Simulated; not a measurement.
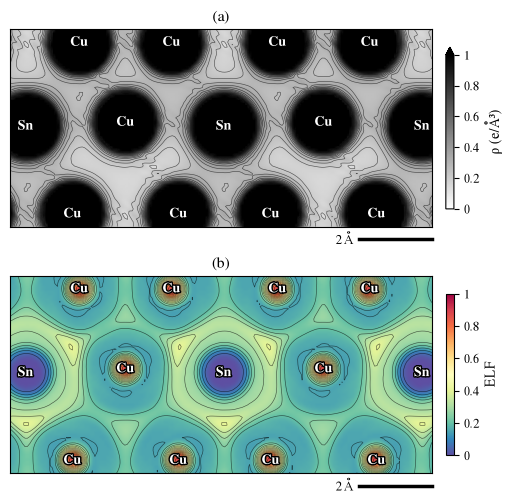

Figure. Cu3Sn. (a) valence pseudo-density; (b) ELF on the (001) plane of the conventional cell.

Space group P6₃/mmc; a point of a scan over the structure, not its minimum; a structure from a database of computed crystals, not necessarily the ambient phase; computed pressure about 6 GPa in this cell; computed without spin polarisation; PAW files of the earlier set (soft_1).

Method: DFT PBE, scalar-relativistic, plane waves, PAW.

In a PAW calculation such maps are meaningful between the atoms, not at the nuclei.

```
Cu Sn
1.0
     5.41282    0.00000    0.00000
    -2.70641    4.68764    0.00000
     0.00000    0.00000    4.38601
Cu Sn
6 2
Direct
  0.15529 0.84471 0.75000
  0.31057 0.15529 0.25000
  0.84471 0.68943 0.25000
  0.15529 0.31057 0.75000
  0.68943 0.84471 0.75000
  0.84471 0.15529 0.25000
  0.33333 0.66667 0.25000
  0.66667 0.33333 0.75000
```

Question: Read the bonding off the picture.

Answer:
- Atoms in the plane: Cu and Sn.
- Cu–Cu (2.52 Å): the density is about 0.29 e/Å³ at the midpoint; the ELF is about 0.20 at the midpoint: no localised pair shows between them.
- Cu–Sn (2.71 Å): ρ at the midpoint is about 0.29 e/Å³; the ELF is about 0.35 at the midpoint.
- Between the atoms the lowest density in this plane is 0.13 e/Å³.
- The features right at Cu lie inside the PAW spheres, where the map follows smoothed inner orbitals and isn't to be read closely.

Question: Does the calculation give a band gap?

Answer: It is metallic or semimetallic at this level of theory: no gap opens.

The PBE single point behind this (8 atoms in its input) needed 5.7 s (wall time) on 4 threads of AMD EPYC 9R45 (Zen 5), with a peak memory of 1.1 GiB. Launch command: `dft run input.yaml --threads 4 --pin off --max-ram 8192MiB --backend cpu --events-out ev --progress --plain --runs-dir out`. The host was shared, so the time is rough. The program was a development build.
